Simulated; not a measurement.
# Ga2O3 (R-3c): the host for defect calculations, part 3 of 3

Before any defect goes in: Ga2O3 (R-3c) at rest, and how it screens a charge.

Plane-wave PAW DFT, PBEsol; relaxation of the host's cell and atoms (the session's first sound run).

So far. Step 3 (Dielectric tensors of the host): The principal values of the electronic dielectric tensor are 4.35, 4.48 and 4.48. The principal values of the static dielectric tensor are 13.06, 13.06 and 18.86.

## Step 7: Defect free supercell relaxed from displaced atoms

This step: plane-wave PAW DFT, PBEsol; relaxation of the defect-free supercell from random displacements, a test of the host's stability.

File pristine.rattled/input.yaml:

```yaml
crystal:
  lattice:
    - [5.0004939056, 2.8870365358, 8.9651023865]
    - [-5.0004939056, 2.8870365358, 8.9651023865]
    - [0.0, -5.7740729716, 8.9651024187]
  atoms:
    - { symbol: Ga, position: [0.4278564282, 0.4278564282, 0.4278564282] }
    - { symbol: Ga, position: [0.3221435718, 0.3221435718, 0.3221435718] }
    - { symbol: Ga, position: [0.0721435718, 0.0721435718, 0.0721435718] }
    - { symbol: Ga, position: [0.1778564282, 0.1778564282, 0.1778564282] }
    - { symbol: O, position: [0.375, 0.2235983088, 0.0264016912] }
    - { symbol: O, position: [0.2235983088, 0.0264016912, 0.375] }
    - { symbol: O, position: [0.0264016912, 0.375, 0.2235983088] }
    - { symbol: O, position: [0.125, 0.2764016913, 0.4735983088] }
    - { symbol: O, position: [0.4735983088, 0.125, 0.2764016913] }
    - { symbol: O, position: [0.2764016913, 0.4735983088, 0.125] }
    - { symbol: Ga, position: [0.4278564282, 0.4278564282, 0.9278564282] }
    - { symbol: Ga, position: [0.3221435718, 0.3221435718, 0.8221435718] }
    - { symbol: Ga, position: [0.0721435718, 0.0721435718, 0.5721435718] }
    - { symbol: Ga, position: [0.1778564282, 0.1778564282, 0.6778564282] }
    - { symbol: O, position: [0.375, 0.2235983088, 0.5264016912] }
    - { symbol: O, position: [0.2235983088, 0.0264016912, 0.875] }
    - { symbol: O, position: [0.0264016912, 0.375, 0.7235983088] }
    - { symbol: O, position: [0.125, 0.2764016913, 0.9735983088] }
    - { symbol: O, position: [0.4735983088, 0.125, 0.7764016912] }
    - { symbol: O, position: [0.2764016913, 0.4735983088, 0.625] }
    - { symbol: Ga, position: [0.4278564282, 0.9278564282, 0.4278564282] }
    - { symbol: Ga, position: [0.3221435718, 0.8221435718, 0.3221435718] }
    - { symbol: Ga, position: [0.0721435718, 0.5721435718, 0.0721435718] }
    - { symbol: Ga, position: [0.1778564282, 0.6778564282, 0.1778564282] }
    - { symbol: O, position: [0.375, 0.7235983088, 0.0264016912] }
    - { symbol: O, position: [0.2235983088, 0.5264016912, 0.375] }
    - { symbol: O, position: [0.0264016912, 0.875, 0.2235983088] }
    - { symbol: O, position: [0.125, 0.7764016912, 0.4735983088] }
    - { symbol: O, position: [0.4735983088, 0.625, 0.2764016913] }
    - { symbol: O, position: [0.2764016913, 0.9735983088, 0.125] }
    - { symbol: Ga, position: [0.4278564282, 0.9278564282, 0.9278564282] }
    - { symbol: Ga, position: [0.3221435718, 0.8221435718, 0.8221435718] }
    - { symbol: Ga, position: [0.0721435718, 0.5721435718, 0.5721435718] }
    - { symbol: Ga, position: [0.1778564282, 0.6778564282, 0.6778564282] }
    - { symbol: O, position: [0.375, 0.7235983088, 0.5264016912] }
    - { symbol: O, position: [0.2235983088, 0.5264016912, 0.875] }
    - { symbol: O, position: [0.0264016912, 0.875, 0.7235983088] }
    - { symbol: O, position: [0.125, 0.7764016912, 0.9735983088] }
    - { symbol: O, position: [0.4735983088, 0.625, 0.7764016912] }
    - { symbol: O, position: [0.2764016913, 0.9735983088, 0.625] }
    - { symbol: Ga, position: [0.9278564282, 0.4278564282, 0.4278564282] }
    - { symbol: Ga, position: [0.8221435718, 0.3221435718, 0.3221435718] }
    - { symbol: Ga, position: [0.5721435718, 0.0721435718, 0.0721435718] }
    - { symbol: Ga, position: [0.6778564282, 0.1778564282, 0.1778564282] }
    - { symbol: O, position: [0.875, 0.2235983088, 0.0264016912] }
    - { symbol: O, position: [0.7235983088, 0.0264016912, 0.375] }
    - { symbol: O, position: [0.5264016912, 0.375, 0.2235983088] }
    - { symbol: O, position: [0.625, 0.2764016913, 0.4735983088] }
    - { symbol: O, position: [0.9735983088, 0.125, 0.2764016913] }
    - { symbol: O, position: [0.7764016912, 0.4735983088, 0.125] }
    - { symbol: Ga, position: [0.9278564282, 0.4278564282, 0.9278564282] }
    - { symbol: Ga, position: [0.8221435718, 0.3221435718, 0.8221435718] }
    - { symbol: Ga, position: [0.5721435718, 0.0721435718, 0.5721435718] }
    - { symbol: Ga, position: [0.6778564282, 0.1778564282, 0.6778564282] }
    - { symbol: O, position: [0.875, 0.2235983088, 0.5264016912] }
    - { symbol: O, position: [0.7235983088, 0.0264016912, 0.875] }
    - { symbol: O, position: [0.5264016912, 0.375, 0.7235983088] }
    - { symbol: O, position: [0.625, 0.2764016913, 0.9735983088] }
    - { symbol: O, position: [0.9735983088, 0.125, 0.7764016912] }
    - { symbol: O, position: [0.7764016912, 0.4735983088, 0.625] }
    - { symbol: Ga, position: [0.9278564282, 0.9278564282, 0.4278564282] }
    - { symbol: Ga, position: [0.8221435718, 0.8221435718, 0.3221435718] }
    - { symbol: Ga, position: [0.5721435718, 0.5721435718, 0.0721435718] }
    - { symbol: Ga, position: [0.6778564282, 0.6778564282, 0.1778564282] }
    - { symbol: O, position: [0.875, 0.7235983088, 0.0264016912] }
    - { symbol: O, position: [0.7235983088, 0.5264016912, 0.375] }
    - { symbol: O, position: [0.5264016912, 0.875, 0.2235983088] }
    - { symbol: O, position: [0.625, 0.7764016912, 0.4735983088] }
    - { symbol: O, position: [0.9735983088, 0.625, 0.2764016913] }
    - { symbol: O, position: [0.7764016912, 0.9735983088, 0.125] }
    - { symbol: Ga, position: [0.9278564282, 0.9278564282, 0.9278564282] }
    - { symbol: Ga, position: [0.8221435718, 0.8221435718, 0.8221435718] }
    - { symbol: Ga, position: [0.5721435718, 0.5721435718, 0.5721435718] }
    - { symbol: Ga, position: [0.6778564282, 0.6778564282, 0.6778564282] }
    - { symbol: O, position: [0.875, 0.7235983088, 0.5264016912] }
    - { symbol: O, position: [0.7235983088, 0.5264016912, 0.875] }
    - { symbol: O, position: [0.5264016912, 0.875, 0.7235983088] }
    - { symbol: O, position: [0.625, 0.7764016912, 0.9735983088] }
    - { symbol: O, position: [0.9735983088, 0.625, 0.7764016912] }
    - { symbol: O, position: [0.7764016912, 0.9735983088, 0.625] }
basis:
  ecutwfc: 420
  xc_grid: 2
hamiltonian:
  xc: pbesol
kpoints:
  mp_grid: { grid: [1, 1, 1], shift: [0.25, 0.25, 0.25] }
scf:
  occupations: { method: fermi_dirac, width: 0.01 }
  max_iter: 80
output:
  forces: true
relax:
  f_tol: 0.01
  max_steps: 120
  random_displacement: { amplitude: 0.08, seed: 9762 }
checkpoint:
  write: "../pristine.rattled.run"
  compress: false
  write_wavefunctions: false
  write_every: 100000
```

Run with:

```sh
dft run input.yaml --threads 8 --pin off --max-ram 22609MiB --backend cpu --events-out ev --progress --plain --runs-dir out
```

Numbers of over 12 decimals in the logs are rounded to 6 here.

What it wrote:

```text
[...]
Crystal: 80 atoms, lattice volume = 776.554 Å³
Basis set: ecut = 420 eV, 15215 PW (Γ), exchange–correlation on 144×144×144 points (8 copies of the dense FFT grid, shifted against one another)
Bands: 432, of which v1, the nominal top of the filled ones, is band 352 counted from 1 (351 counted from 0)
Symmetry: 1 space group operations
k-points: 1
[...]
SCF iter   1: F=—  HF=-146729.919006 eV  |F-HF|=—  |Δ(HF+E_count)|=         —  Δρ=1.65e-2  dr2=1.58e0  ethr=1.77e-3  ⟨swp⟩=6.0  Hψ=1474  notcnv=0  defer=44
[...]
SCF iter   7: F=-146729.450988 eV  HF=-146729.450989 eV  |F-HF|=2.18e-7  |Δ(HF+E_count)|=   1.49e-6  Δρ=1.35e-5  dr2=1.04e-6  ethr=3.55e-10  ⟨swp⟩=4.0  Hψ=1379  notcnv=0
SCF 1 converged in 7 iterations: F = -146729.450988 eV  dr2 = 1.04e-6
[...]
relax step   1: F+E_penalty+E_count = -146729.45098834 eV  Δ(F+E_penalty+E_count) = +0.000e0 eV  max|allowed force component| = 2.288e0 eV/Å  Δτ_max = 0.0000 Å  (7 SCF iters, dr2 threshold 2.50e-6 eV, accepted)
[...]
relax step   2: F+E_penalty+E_count = -146732.31171718 eV  Δ(F+E_penalty+E_count) = -2.861e0 eV  max|allowed force component| = 1.302e0 eV/Å  Δτ_max = 0.0887 Å  (6 SCF iters, dr2 threshold 1.00e-4 eV, accepted)
relax step   3: F+E_penalty+E_count = -146733.42618983 eV  Δ(F+E_penalty+E_count) = -1.114e0 eV  max|allowed force component| = 2.255e-2 eV/Å  Δτ_max = 0.0865 Å  (6 SCF iters, dr2 threshold 1.00e-4 eV, accepted)
relax step   4: F+E_penalty+E_count = -146733.42621292 eV  Δ(F+E_penalty+E_count) = -2.310e-5 eV  max|allowed force component| = 2.280e-2 eV/Å  Δτ_max = 0.0000 Å  (5 SCF iters, accepted)
SCF iter   1: F=—  HF=-146733.428035 eV  |F-HF|=—  |Δ(HF+E_count)|=         —  Δρ=6.64e-4  dr2=1.13e-3  ethr=2.13e-6  ⟨swp⟩=4.0  Hψ=874  notcnv=0  defer=75
[...]
SCF iter   6: F=-146733.426932 eV  HF=-146733.426932 eV  |F-HF|=6.37e-8  |Δ(HF+E_count)|=   1.23e-8  Δρ=3.36e-6  dr2=7.42e-8  ethr=1.42e-11  ⟨swp⟩=4.0  Hψ=1381  notcnv=0
SCF 5 converged in 6 iterations: F = -146733.426932 eV  dr2 = 7.42e-8
relax step   5: F+E_penalty+E_count = -146733.42693157 eV  Δ(F+E_penalty+E_count) = -7.186e-4 eV  max|allowed force component| = 8.089e-4 eV/Å  Δτ_max = 0.0037 Å  (6 SCF iters, accepted)
SCF converged after 6 iterations
Free energy (F): -146733.426932 eV
[...]
Internal energy: -146733.426932 eV  (E = F + TS)
E sigma→0 (E₀):  -146733.426932 eV
Fermi energy:    10.485643 eV
[...]
--- Forces (eV/Å), atoms counted from 1 ---
  atom   1  Ga     0.00047954    -0.00054630    -0.00048255
  atom   2  Ga     0.00016507     0.00008016    -0.00017925
  atom   3  Ga    -0.00001669     0.00013650     0.00024768
  atom   4  Ga     0.00027209    -0.00027054    -0.00007365
  atom   5  O      0.00014430     0.00004804    -0.00058190
  atom   6  O      0.00002808    -0.00008714     0.00014421
  atom   7  O      0.00005672    -0.00005744    -0.00001393
  atom   8  O      0.00006347     0.00028687    -0.00017182
  atom   9  O      0.00003865     0.00006838    -0.00035546
  atom  10  O      0.00028812     0.00002517     0.00009418
  atom  11  Ga    -0.00011349     0.00068696     0.00072570
  atom  12  Ga    -0.00009911     0.00024154     0.00039061
  atom  13  Ga     0.00025702    -0.00029275     0.00023700
  atom  14  Ga     0.00034325     0.00013061     0.00020123
  atom  15  O     -0.00028643     0.00028133    -0.00006054
  atom  16  O     -0.00027608    -0.00011071     0.00023217
  atom  17  O      0.00034340    -0.00009450    -0.00035403
  atom  18  O     -0.00011676     0.00011662    -0.00027158
  atom  19  O     -0.00033532    -0.00037368    -0.00006059
  atom  20  O      0.00012786    -0.00027784    -0.00002187
  atom  21  Ga    -0.00039416    -0.00047266     0.00049051
  atom  22  Ga    -0.00024473    -0.00007514     0.00012980
  atom  23  Ga     0.00028321     0.00013053     0.00050042
  atom  24  Ga    -0.00038331    -0.00002829     0.00037077
  atom  25  O      0.00002616    -0.00035754     0.00028907
  atom  26  O     -0.00024550    -0.00023149    -0.00014544
  atom  27  O     -0.00031294     0.00017600     0.00020353
  atom  28  O      0.00019204     0.00027105     0.00024380
  atom  29  O      0.00015360     0.00024783    -0.00008346
  atom  30  O     -0.00006889    -0.00007941     0.00000450
  atom  31  Ga    -0.00060028     0.00025990     0.00051210
  atom  32  Ga    -0.00010669    -0.00044591    -0.00003584
  atom  33  Ga    -0.00010753     0.00005637    -0.00048351
  atom  34  Ga    -0.00022541    -0.00020818     0.00003073
  atom  35  O      0.00050408    -0.00010271     0.00013630
  atom  36  O     -0.00011982    -0.00015906    -0.00053156
  atom  37  O      0.00012934    -0.00012553    -0.00022877
  atom  38  O     -0.00022606    -0.00017301     0.00015744
  atom  39  O      0.00040706     0.00037316    -0.00014079
  atom  40  O     -0.00007527    -0.00001080    -0.00019371
[...]
atom  69  O     -0.00025767    -0.00012173    -0.00003071
  atom  70  O      0.00033358    -0.00009093    -0.00052071
  atom  71  Ga     0.00001520    -0.00003184     0.00061876
  atom  72  Ga     0.00041995     0.00027815     0.00019722
  atom  73  Ga    -0.00080873     0.00009224     0.00076216
  atom  74  Ga     0.00007353     0.00008033     0.00026259
  atom  75  O     -0.00005691    -0.00013459    -0.00013611
  atom  76  O     -0.00030342     0.00029946    -0.00016018
  atom  77  O      0.00033612    -0.00004360    -0.00011210
  atom  78  O      0.00008728    -0.00038669    -0.00005493
  atom  79  O      0.00010609    -0.00024715    -0.00006048
  atom  80  O     -0.00061547     0.00042040    -0.00029848
  max |Σ_I F_I| component: 9.91e-5 eV/Å
--- Relaxed structure (5 steps of the walk, 5 accepted, 0 SCFs on fresh bases) ---
  F+E_penalty+E_count = -146733.42693157 eV   max|allowed force component| = 8.089e-4 eV/Å
  atoms:
    - { symbol: Ga, position: [0.428279, 0.427741, 0.427733] }
    - { symbol: Ga, position: [0.322590, 0.322050, 0.322069] }
    - { symbol: Ga, position: [0.072590, 0.072037, 0.072063] }
    - { symbol: Ga, position: [0.178273, 0.177734, 0.177733] }
    - { symbol: O, position: [0.375432, 0.223317, 0.026481] }
    - { symbol: O, position: [0.223859, 0.026469, 0.374889] }
    - { symbol: O, position: [0.027004, 0.374889, 0.223320] }
    - { symbol: O, position: [0.125428, 0.276471, 0.473328] }
    - { symbol: O, position: [0.473858, 0.124893, 0.276483] }
    - { symbol: O, position: [0.277002, 0.473311, 0.124908] }
    - { symbol: Ga, position: [0.428261, 0.427726, 0.927750] }
    - { symbol: Ga, position: [0.322599, 0.322041, 0.822054] }
    - { symbol: Ga, position: [0.072603, 0.072051, 0.572049] }
    - { symbol: Ga, position: [0.178264, 0.177737, 0.677744] }
    - { symbol: O, position: [0.375429, 0.223315, 0.526485] }
    - { symbol: O, position: [0.223857, 0.026461, 0.874898] }
    - { symbol: O, position: [0.027012, 0.374900, 0.723324] }
    - { symbol: O, position: [0.125441, 0.276462, 0.973323] }
    - { symbol: O, position: [0.473864, 0.124880, 0.776478] }
    - { symbol: O, position: [0.277018, 0.473318, 0.624895] }
    - { symbol: Ga, position: [0.428286, 0.927726, 0.427729] }
    - { symbol: Ga, position: [0.322587, 0.822053, 0.322056] }
    - { symbol: Ga, position: [0.072583, 0.572049, 0.072059] }
    - { symbol: Ga, position: [0.178282, 0.677720, 0.177731] }
    - { symbol: O, position: [0.375441, 0.723307, 0.026466] }
    - { symbol: O, position: [0.223863, 0.526470, 0.374896] }
    - { symbol: O, position: [0.027014, 0.874876, 0.223323] }
    - { symbol: O, position: [0.125427, 0.776469, 0.473325] }
    - { symbol: O, position: [0.473858, 0.624897, 0.276475] }
    - { symbol: O, position: [0.277013, 0.973309, 0.124894] }
    - { symbol: Ga, position: [0.428274, 0.927716, 0.927740] }
    - { symbol: Ga, position: [0.322594, 0.822050, 0.822045] }
    - { symbol: Ga, position: [0.072598, 0.572055, 0.572056] }
    - { symbol: Ga, position: [0.178276, 0.677734, 0.677741] }
    - { symbol: O, position: [0.375432, 0.723316, 0.526472] }
    - { symbol: O, position: [0.223860, 0.526467, 0.874900] }
    - { symbol: O, position: [0.027013, 0.874897, 0.723321] }
    - { symbol: O, position: [0.125436, 0.776464, 0.973315] }
    - { symbol: O, position: [0.473851, 0.624886, 0.776478] }
    - { symbol: O, position: [0.277016, 0.973316, 0.624888] }
    - { symbol: Ga, position: [0.928266, 0.427725, 0.427746] }
    - { symbol: Ga, position: [0.822595, 0.322043, 0.322050] }
    - { symbol: Ga, position: [0.572590, 0.072058, 0.072056] }
    - { symbol: Ga, position: [0.678272, 0.177731, 0.177748] }
    - { symbol: O, position: [0.875432, 0.223320, 0.026480] }
    - { symbol: O, position: [0.723856, 0.026463, 0.374908] }
    - { symbol: O, position: [0.527009, 0.374895, 0.223327] }
    - { symbol: O, position: [0.625438, 0.276463, 0.473325] }
    - { symbol: O, position: [0.973859, 0.124881, 0.276475] }
    - { symbol: O, position: [0.777010, 0.473320, 0.124894] }
    - { symbol: Ga, position: [0.928286, 0.427731, 0.927734] }
    - { symbol: Ga, position: [0.822585, 0.322052, 0.822067] }
    - { symbol: Ga, position: [0.572584, 0.072050, 0.572069] }
    - { symbol: Ga, position: [0.678286, 0.177725, 0.677732] }
    - { symbol: O, position: [0.875441, 0.223309, 0.526473] }
    - { symbol: O, position: [0.723861, 0.026473, 0.874900] }
    - { symbol: O, position: [0.527013, 0.374878, 0.723329] }
    - { symbol: O, position: [0.625424, 0.276473, 0.973334] }
    - { symbol: O, position: [0.973861, 0.124897, 0.776478] }
    - { symbol: O, position: [0.777006, 0.473309, 0.624906] }
    - { symbol: Ga, position: [0.928261, 0.927727, 0.427752] }
    - { symbol: Ga, position: [0.822599, 0.822044, 0.322050] }
    - { symbol: Ga, position: [0.572604, 0.572049, 0.072049] }
    - { symbol: Ga, position: [0.678273, 0.677729, 0.177748] }
    - { symbol: O, position: [0.875429, 0.723318, 0.026475] }
    - { symbol: O, position: [0.723853, 0.526459, 0.374904] }
    - { symbol: O, position: [0.527015, 0.874895, 0.223321] }
    - { symbol: O, position: [0.625440, 0.776457, 0.473318] }
    - { symbol: O, position: [0.973856, 0.624882, 0.276475] }
    - { symbol: O, position: [0.777014, 0.973323, 0.124896] }
    - { symbol: Ga, position: [0.928275, 0.927736, 0.927733] }
    - { symbol: Ga, position: [0.822589, 0.822049, 0.822067] }
    - { symbol: Ga, position: [0.572589, 0.572035, 0.572064] }
    - { symbol: Ga, position: [0.678273, 0.677727, 0.677735] }
    - { symbol: O, position: [0.875435, 0.723310, 0.526477] }
    - { symbol: O, position: [0.723862, 0.526466, 0.874896] }
    - { symbol: O, position: [0.527009, 0.874888, 0.723319] }
    - { symbol: O, position: [0.625433, 0.776469, 0.973321] }
    - { symbol: O, position: [0.973862, 0.624894, 0.776477] }
    - { symbol: O, position: [0.777013, 0.973306, 0.624910] }
```

The job ended after 52 s (8 threads of Arm Neoverse V2, shared host; peak memory 2 GiB).

The steps of the relaxation:

| step | energy less that of the first step (eV) | largest force component (eV/Å) |
| --- | --- | --- |
| 1 | 0.0000 | 2.2877 |
| 2 | -2.8607 | 1.3016 |
| 3 | -3.9752 | 0.0226 |
| 4 | -3.9752 | 0.0228 |
| 5 | -3.9759 | 0.0008 |

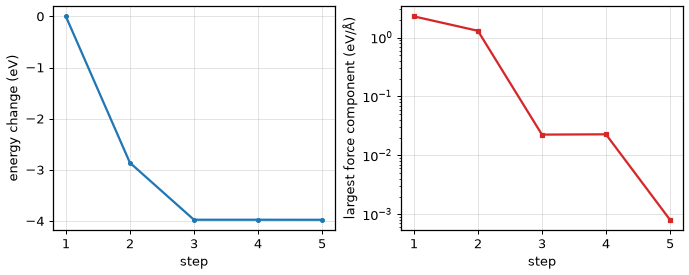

Energy and largest force along the relaxation.

The relaxation ends 50 meV an atom lower than the displaced start, with a largest force component of 8.1e-4 eV/Å.

## Step 8: Outcome

```
primitive cell vectors, lengths                                      : 5.332, 5.332, 5.332 Å
electronic dielectric constant                                       : principal values (4.35, 4.48, 4.48)
static dielectric constant                                           : principal values (13.06, 13.06, 18.86)
gap on the k-mesh of the response run (PBEsol)                       : 2.70 eV
supercell relaxed in its symmetry less the displaced and relaxed one : 0.000 eV
energy an atom at one point at (¼, ¼, ¼) less that on the dense mesh : 0.008 eV
```

What this shows: Step 7: The energy fell by 3.976 eV from the randomly displaced start; the atoms end within 0.005 Å of the sites as typed, once the mean shift is taken out. The displaced cell ends within 0.01 eV of the symmetric one relaxed in its symmetry, so no lower structure shows in this supercell. The k-mesh can miss the band edges, so this gap is an upper bound at this level. All at zero temperature.

[Logs are printed without paths, hosts, clocks, repeated set-up lines and the standing remarks that a program may print on its own settings, such as how far it seeks lower states.]

[Hosts, paths, dates, database ids (printed as entryN), source tags and the programs' standing remarks are cut or masked in the printed files.]

[Runs of the host that timed out are not shown.]

[For some hosts the program warned that the k-mesh of the response run may be too coarse for force constants and the static dielectric constant; such warnings are not always shown.]
